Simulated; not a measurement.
## Run report: AlHO2F (charge −1), single-point calculation

AlHO2F, charge −1, computed with RKS PBE-D4/def2-TZVPPD.

The geometry comes from this level: PBE0-D4/def2-TZVPD.

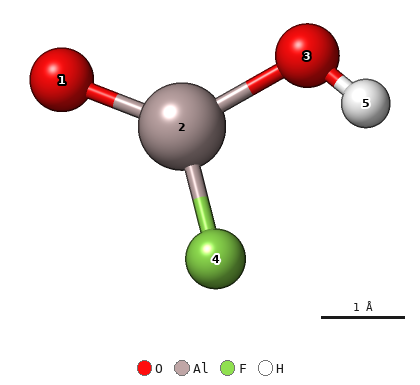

The structure as given in the input (ball-and-stick view, seen at a tilt; atoms are numbered from 1 in the order of the input). Sticks mark near contacts.

### Input
```yaml
crystal:
  periodic: [false, false, false]
  atoms:
    - {symbol: O, position_ang: [-1.530771, -0.484512, 1.281079]}
    - {symbol: Al, position_ang: [0.028205, -0.156313, 0.939982]}
    - {symbol: O, position_ang: [0.761520, 0.277898, -0.590022]}
    - {symbol: F, position_ang: [1.352640, -0.156416, 2.015179]}
    - {symbol: H, position_ang: [1.705918, 0.417848, -0.509042]}
basis:
  gaussian: {orbitals: "def2-TZVPPD.json"}
total_charge: -1
hamiltonian: {xc: pbe, dispersion: d4}
```

Run as:
```bash
dft run in.yaml --threads 2 --pin off --events-out ev --progress --plain --max-ram 4352MiB
```

### Output
```
Functional definition: PBE
  name "PBE"
  cite "Perdew, Burke & Ernzerhof, Phys. Rev. Lett. 77, 3865 (1996) doi:10.1103/PhysRevLett.77.3865"
  parent pbe
  parameter kappa = 0.804
  parameter beta = 0.06672455060314922
  exchange = pbe_x(kappa = kappa, mu = beta*pi^2/3)
  correlation = pbe_c(beta = beta)
925 factors; their error is unknown
mean field evaluation 1: about -13414.9129 eV, gradient 6.5e1 eV
mean field evaluation 2: about -13207.7590 eV, gradient 2.0e2 eV
mean field evaluation 4: about -13421.8749 eV, gradient 1.7e1 eV
mean field evaluation 8: about -13422.7369 eV, gradient 5.3e-1 eV
mean field evaluation 16: about -13422.7320 eV, gradient 2.1e-4 eV
mean field -13422.73200585 eV, -493.2763029603 hartree, gradient 6.9e-5 eV, S^2 0.000000; 0 other end points of the search recorded, 0 dependent functions left out
reference -13422.73205064 eV, -493.2763046066 hartree; 20, 20 occupied and 165, 165 virtual orbitals, 925 factors
Total energy: -13422.81921847 eV, -493.2795079653 hartree
```

### Key numbers

```json
{"quantity": "outcome", "value": "converged"}
{"quantity": "total energy", "value": "−13422.8192 eV"}
{"quantity": "mean-field energy", "value": "−13422.7321 eV"}
{"quantity": "dispersion energy", "value": "−0.0872 eV"}
{"quantity": "SCF solution under orbital rotations", "value": "stable"}
{"quantity": "hardware", "value": "2 threads of Arm Neoverse V1, 23 GiB of memory available, shared host"}
{"quantity": "wall time", "value": "1.9 s (CPU time 3.6 s)"}
{"quantity": "peak memory", "value": "0.19 GiB"}
```
